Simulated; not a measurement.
The input:

```
crystal:
  lattice:
    - [3.8570176995, 0.0, 0.0]
    - [0.0, 3.8570176995, 0.0]
    - [0.0, 0.0, 24.454646741]
  atoms:
    - { symbol: Ca, position: [0.5, 0.5, 0.3475822035] }
    - { symbol: Ca, position: [0.0, 0.0, 0.4557810898] }
    - { symbol: Ca, position: [0.5, 0.5, 0.5640455147] }
    - { symbol: Ge, position: [1.0, 1.0, 0.627885678] }
basis:
  ecutwfc: 420
kpoints:
  mp_grid: { grid: [8, 8, 1] }
hamiltonian:
  xc: pbesol
scf:
  occupations: { method: gaussian, width: 0.1 }
output:
  forces: true
  stress: true
  eigenvalues: true
efield:
  axis: 3
  dipole_correction: true
```

What does the potential across the slab give for the work function?

The work function is 4.93 eV at the right face and 2.80 eV at the left. The vacuum level is 2.13 eV higher at the right than at the left, so the slab carries a dipole along its normal; the ramp in the vacuum, at or near the edge of the plot, is the dipole correction that keeps each side flat. The outermost atoms are 6.9 Å apart, which leaves 17.6 Å of vacuum in a cell 24.5 Å high.

The atoms aren't at rest in this cell (largest force 0.8 eV/Å), so the relaxed material can differ.

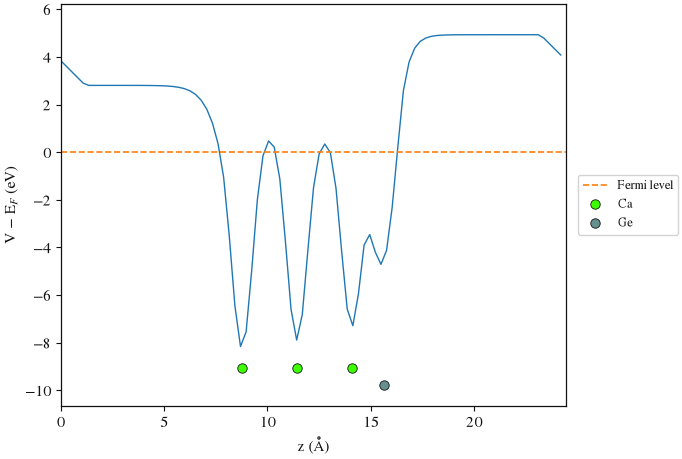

Plane-averaged electrostatic potential energy of an electron across the slab; circles at the bottom mark the heights of the atoms.

The PBEsol single point behind this (4 atoms in its input) took 24 s on one thread (processor not recorded). The program was a development build.
